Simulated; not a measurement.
System: Li3MnAs2.

Space group P-4m2; spin-polarised. Net moment 4.0 μB in the 6-atom cell of the calculation; other magnetic orders weren't tried. r2SCAN tends to overestimate the moments of metals. The cell comes from a database of computed structures, not from a measurement.

Input file:

```
crystal:
  lattice:
    - [4.225829, 0.0, 0.0]
    - [0.0, 4.225829, 0.0]
    - [0.0, 0.0, 6.017895]
  atoms:
    - { symbol: Li, position: [0.5, 0.5, 0.0] }
    - { symbol: Li, position: [0.0, 0.0, 0.0] }
    - { symbol: Li, position: [0.5, 0.5, 0.5] }
    - { symbol: Mn, position: [0.0, 0.0, 0.5], spin: 4.0 }
    - { symbol: As, position: [0.0, 0.5, 0.26791] }
    - { symbol: As, position: [0.5, 0.0, 0.73209] }
magnetization:
  spin_polarized: true
basis:
  ecutwfc: 500
  fft_grid_basis: typed
kpoints:
  mp_grid: { grid: [8, 8, 6] }
hamiltonian:
  xc: r2scan
  pseudopotentials: { kind: paw }
scf:
  occupations: { method: gaussian, width: 0.05 }
output:
  forces: true
  stress: true
  eigenvalues: true
  bader: true
  write_density: true
  volumetric_format: npy
  populations: true
  elf: true
```

Command:

```sh
dft run input.yaml --threads 2 --pin off --max-ram 4096MiB --backend cpu --events-out ev --progress --plain --runs-dir out
```

The picture shows the conventional cell (a = 4.23 Å, b = 4.23 Å, c = 6.02 Å, α = 90.00°, β = 90.00°, γ = 90.00°).

Computed with DFT r2SCAN, scalar-relativistic, plane waves, PAW.

Predict the deformation density (crystal less neutral atoms): where will charge gather?

Answer. As–Li (2.53 Å): Δρ is +0.04 e/Å³ at the midpoint. As–Mn (2.53 Å): Δρ is +0.07 e/Å³ at the midpoint. Li–Li (2.99 Å): Δρ is −0.009 e/Å³ at the midpoint. Li–Mn (2.99 Å): Δρ is −0.008 e/Å³ at the midpoint. Over the whole cell, outside the masked cores, the largest gain, 0.08 e/Å³, lies 1.1 Å from an arsenic nucleus and 1.4 Å from a manganese one, and the largest loss, 0.06 e/Å³, lies 1.0 Å from a manganese nucleus. In all about 0.16 e an atom is rearranged against the free atoms. Bader charges: Li +0.86, Mn +0.85 and As −1.72 e.

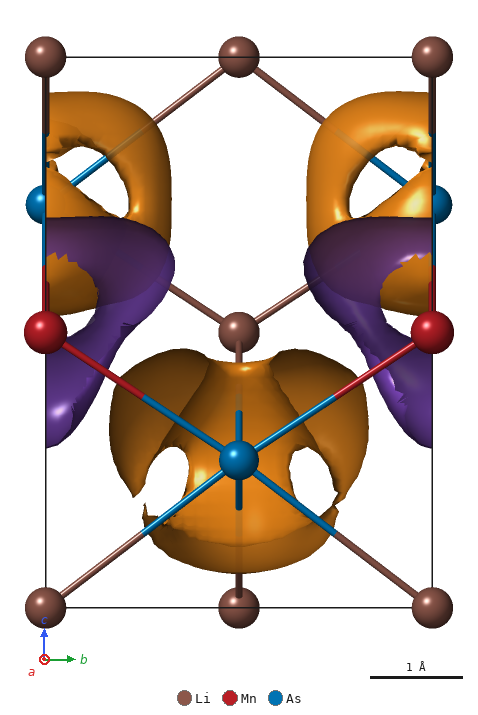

Computed deformation density: orange surfaces at +0.03 and purple ones at −0.03 e/Å³, in the conventional cell seen along the a axis (the regions close to the nuclei are left out).

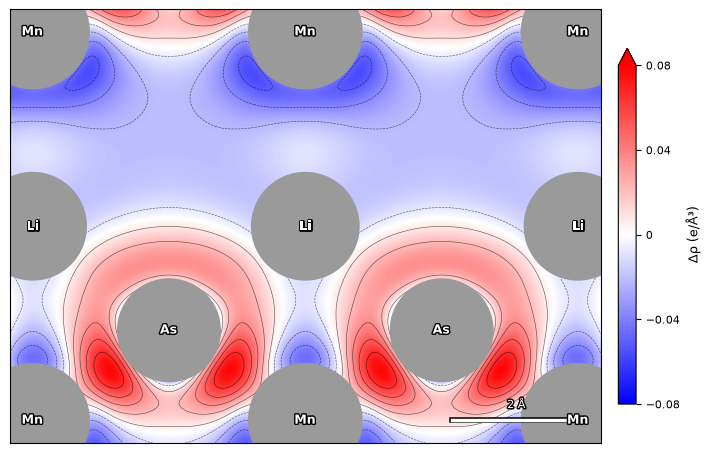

Computed deformation density: a map on the (010) plane of the conventional cell, with grey discs over the atomic cores.

Cores are masked to 0.8 Å (Li), 0.9 Å (Mn) and 0.8 Å (As).

In a PAW calculation such maps are meaningful between the atoms, not at the nuclei.

Time and hardware: the run behind this (6 atoms in its input) took 3.5 min of wall time on 2 threads of Arm Neoverse N1, with a peak memory of 0.81 GiB. The host was shared, so the time is rough. The program was a development build.
